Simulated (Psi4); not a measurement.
# CAM-B3LYP/def2-TZVP run of C2H3F (SMILES C=CF)

What is the vertical ionisation energy of C2H3F at CAM-B3LYP/def2-TZVP? 

The results are computed with Psi4 1.11.

**Measured values to compare with.**

NIST CCCBDB quotes, for the gas: dipole moment 1.43 D.

The results are compared with them further down.

### Step 1. The structure to begin with

The species is C2H3F (6 atoms), meant as a singlet with charge 0. As SMILES, `C=CF`. The coordinates come from a PBE0-D4/def2-TZVP relaxation.

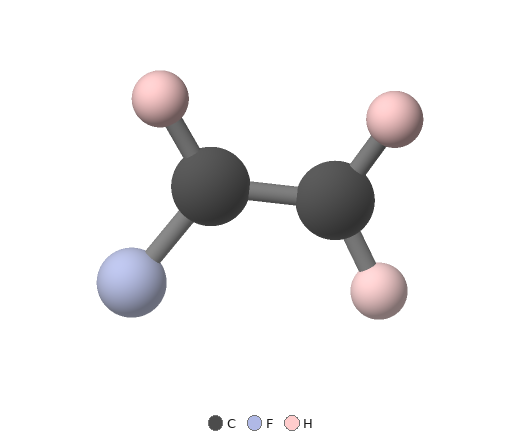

Viewed from a chosen angle; carbon dark grey, fluorine light blue, hydrogen pink.

### Step 2. Energy and gradient at CAM-B3LYP/def2-TZVP

File calc.py:

```python
import psi4

psi4.set_memory('1600 MB')
psi4.set_num_threads(1)
psi4.core.set_output_file('psi4.out', False)

m = psi4.geometry("""
0 1
C     -0.536200     0.076400    -0.442800
C      0.490000    -0.016300     0.376600
F      0.966200    -1.192400     0.795500
H     -1.043900    -0.803300    -0.816600
H     -0.880200     1.054100    -0.749700
H      1.046100     0.817400     0.790700
units angstrom
symmetry c1
no_reorient
no_com
""")

psi4.set_options({
    'basis': 'def2-TZVP',
    'puream': True,
    'e_convergence': 1e-09,
    'd_convergence': 1e-08,
    'scf_type': 'pk',
    'dft_radial_points': 99,
    'dft_spherical_points': 590,
})

e = psi4.gradient('cam-b3lyp')
print('gradient / Eh bohr^-1')
print(e.np.round(6))
```

Command:

```console
$ python calc.py
```

psi4.out:

```text
[...]
  Running in c1 symmetry.
[...]
  Nuclear repulsion =   67.793297819280994
[...]
  Multiplicity = 1
[...]
  Nalpha       = 12
  Nbeta        = 12
[...]
    Number of basis functions: 111
[...]
   @RKS iter   1:  -177.67181176179398   -4.34773e-01   5.32270e-03 DIIS/ADIIS
[...]
   @RKS iter  11:  -177.83311064787554   -3.83693e-12   2.72994e-09 DIIS
[...]
    Orbital Energies [Eh]
    ---------------------
    Doubly Occupied:
       1A    -24.768084     2A    -10.334413     3A    -10.248363
       4A     -1.312665     5A     -0.858880     6A     -0.690091
       7A     -0.610048     8A     -0.561976     9A     -0.543677
      10A     -0.482379    11A     -0.449246    12A     -0.336144
[...]
  @RKS Final Energy:  -177.83311064787554
   => Energetics <=
    Nuclear Repulsion Energy =             67.7932978192809941
    One-Electron Energy =                -377.6515740165053785
    Two-Electron Energy =                 148.3985305855889294
    DFT Exchange-Correlation Energy =     -16.3733650362400986
    Empirical Dispersion Energy =           0.0000000000000000
    VV10 Nonlocal Energy =                  0.0000000000000000
    Total Energy =                       -177.8331106478755430
[...]
 Multipole Moments:
 ------------------------------------------------------------------------------------
     Multipole            Electronic (a.u.)      Nuclear  (a.u.)        Total (a.u.)
 ------------------------------------------------------------------------------------
 L = 1.  Multiply by 2.5417464519 to convert [e a0] to [Debye]
 Dipole X            :        -14.4164107           14.2496688           -0.1667418
 Dipole Y            :         18.0845253          -17.5797442            0.5047811
 Dipole Z            :        -11.4629736           11.3132234           -0.1497503
 Magnitude           :                                                    0.5522970
[...]
  -Total Gradient:
     Atom            X                  Y                   Z
    ------   -----------------  -----------------  -----------------
       1       -0.003042894351     0.000326862770    -0.002432591406
       2        0.004337559065    -0.004721953743     0.003592204930
       3       -0.000935170212     0.002908706469    -0.000838638760
       4       -0.000691463746    -0.000957649610    -0.000512622535
       5       -0.000328743304     0.001208933809    -0.000301655042
       6        0.000655066135     0.001246081367     0.000488423509
[...]
```

On the terminal:

```text
gradient / Eh bohr^-1
[[-0.003043  0.000327 -0.002433]
 [ 0.004338 -0.004722  0.003592]
 [-0.000935  0.002909 -0.000839]
 [-0.000691 -0.000958 -0.000513]
 [-0.000329  0.001209 -0.000302]
 [ 0.000655  0.001246  0.000488]]
```

Wall time 30 s (1 thread of Intel Xeon 6975P-C (Granite Rapids), shared host); peak memory 0.76 GiB.

### Step 3. The doublet cation, same level

File input.dat:

```
memory 1.6 GB

molecule {
  1 2
  C     -0.536200     0.076400    -0.442800
  C      0.490000    -0.016300     0.376600
  F      0.966200    -1.192400     0.795500
  H     -1.043900    -0.803300    -0.816600
  H     -0.880200     1.054100    -0.749700
  H      1.046100     0.817400     0.790700
  symmetry c1
}

set reference uks
set puream true
set e_convergence 1e-09
set d_convergence 1e-08
set scf_type pk
set dft_radial_points 99
set dft_spherical_points 590
set maxiter 100

e_tot, wfn = gradient('cam-b3lyp/def2-TZVP', return_wfn=True)
oeprop(wfn, 'LOWDIN_CHARGES', 'MAYER_INDICES', 'QUADRUPOLE', title='CAM-B3LYP')
```

Command:

```console
$ psi4 input.dat output.dat -n 1
```

output.dat:

```text
[...]
  Running in c1 symmetry.
[...]
  Nuclear repulsion =   67.793297819280994
[...]
  Multiplicity = 2
[...]
  Nalpha       = 12
  Nbeta        = 11
[...]
    Number of basis functions: 111
[...]
   @UKS iter   1:  -177.38849770521080   -1.51459e-01   3.15162e-03 DIIS/ADIIS
[...]
   @UKS iter  13:  -177.44840645766709   -3.21165e-12   4.49612e-09 DIIS
[...]
   @S^2 Observed:                7.527438613E-01
[...]
  @UKS Final Energy:  -177.44840645766709
   => Energetics <=
    Nuclear Repulsion Energy =             67.7932978192809941
    One-Electron Energy =                -370.1736955596086887
    Two-Electron Energy =                 141.1002467672984722
    DFT Exchange-Correlation Energy =     -16.1682554846378785
    Empirical Dispersion Energy =           0.0000000000000000
    VV10 Nonlocal Energy =                  0.0000000000000000
    Total Energy =                       -177.4484064576670903
[...]
  -Total Gradient:
     Atom            X                  Y                   Z
    ------   -----------------  -----------------  -----------------
       1        0.063149168549     0.003660903836     0.050105363115
       2       -0.091595524241     0.045922599367    -0.074442485724
       3        0.027019603089    -0.047974121143     0.023135022506
       4        0.001827028536     0.002611784589     0.001366290550
       5        0.001289974237    -0.002882913133     0.001126540081
       6       -0.001696044315    -0.001327151467    -0.001295731898
[...]
 Multipole Moments:
 ------------------------------------------------------------------------------------
     Multipole            Electronic (a.u.)      Nuclear  (a.u.)        Total (a.u.)
 ------------------------------------------------------------------------------------
 L = 1.  Multiply by 2.5417464519 to convert [e a0] to [Debye]
 Dipole X            :          1.5948389           -2.4216048           -0.8267659
 Dipole Y            :         -1.7568039            2.9732680            1.2164642
 Dipole Z            :          1.3282660           -2.0273148           -0.6990488
 Magnitude           :                                                    1.6284951
 L = 2.  Multiply by 1.3450342976 to convert [e a0^2] to [Debye ang]
 Quadrupole XX       :        -51.8796835           43.6583304           -8.2213531
 Quadrupole XY       :         24.7816919          -25.2042437           -0.4225518
[...]
```

Wall time 41 s (1 thread of Intel Xeon 6975P-C (Granite Rapids), shared host); peak memory 0.77 GiB.

### Step 4. Results

Level: CAM-B3LYP/def2-TZVP.

| quantity | value |
| --- | --- |
| singlet C2H3F: total energy | -177.83311 Eh |
| singlet C2H3F: dipole moment | 1.40 D |
| singlet C2H3F: HOMO energy | -9.15 eV |
| singlet C2H3F: LUMO energy | 1.40 eV |
| singlet C2H3F: HOMO–LUMO gap | 10.55 eV |
| singlet C2H3F: largest force on an atom | 0.378 eV/Å |
| doublet cation: total energy | -177.44841 Eh |
| doublet cation: HOMO energy (highest over α and β) | -18.60 eV |
| doublet cation: LUMO energy (lowest over α and β) | -11.83 eV |
| doublet cation: ⟨S²⟩ | 0.753 |
| doublet cation: largest force on an atom | 6.513 eV/Å |
| vertical ionisation energy (to the doublet cation) | 10.468 eV |

**Reading.** Removing an electron at fixed nuclei costs 10.47 eV (241 kcal/mol). The largest force (singlet C2H3F) is 0.38 eV/Å: the shape isn't a stationary point for this species at this level. The negative HOMO energy of the first species, 9.15 eV, lies 1.32 eV below that difference. At CAM-B3LYP/def2-TZVP: Experiment gives 1.43 D for the dipole moment (NIST CCCBDB), so the computed value is 0.03 D (1.8 %) too low.
